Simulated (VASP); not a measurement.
# Density of states of MnSe

MnSe, cubic, space group Fm3̄m (No. 225), with a = 5.411 Å. Calculated in VASP with the r²SCAN functional (11 × 11 × 11 k-points). The cell was relaxed with r²SCAN. Zero is the top of the valence band.

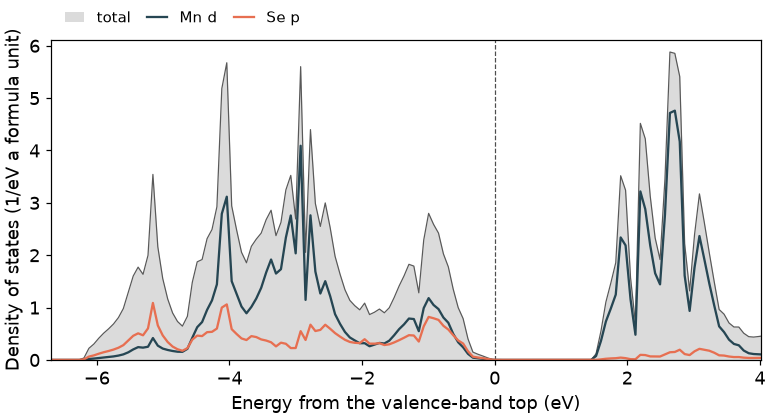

A gap of 1.51 eV parts the filled from the empty states on this mesh. A run along a band path gives 1.48 eV. The filled states reach without a break from zero down to about −6.2 eV and hold 11 electrons a formula unit; taken together they are a mix of Mn d (45 %) and Se p (25 %). The run's other 8 electrons a formula unit lie deeper. In the first eV above the gap the states are mostly Mn d (about 70 %). Without a Hubbard U, r²SCAN as a rule gives much too small a gap for compounds whose d electrons are localised. The moments, up to 4.4 μB an atom, cancel, and both spins have the same total. The cell that ran holds 4 atoms. Shares are parts of the total, and like the curves by orbital they count only what lies inside spheres round the atoms. The run leaves out spin–orbit coupling, which splits some of these states by up to a few tenths of an eV.

Run time: 5 min on 4 MPI ranks of Intel Xeon 6975P-C (Granite Rapids), shared host (VASP, SCF and DOS, r2SCAN, spin-polarised, MnSe, 4 atoms, k-mesh 11×11×11, cutoff 400 eV).
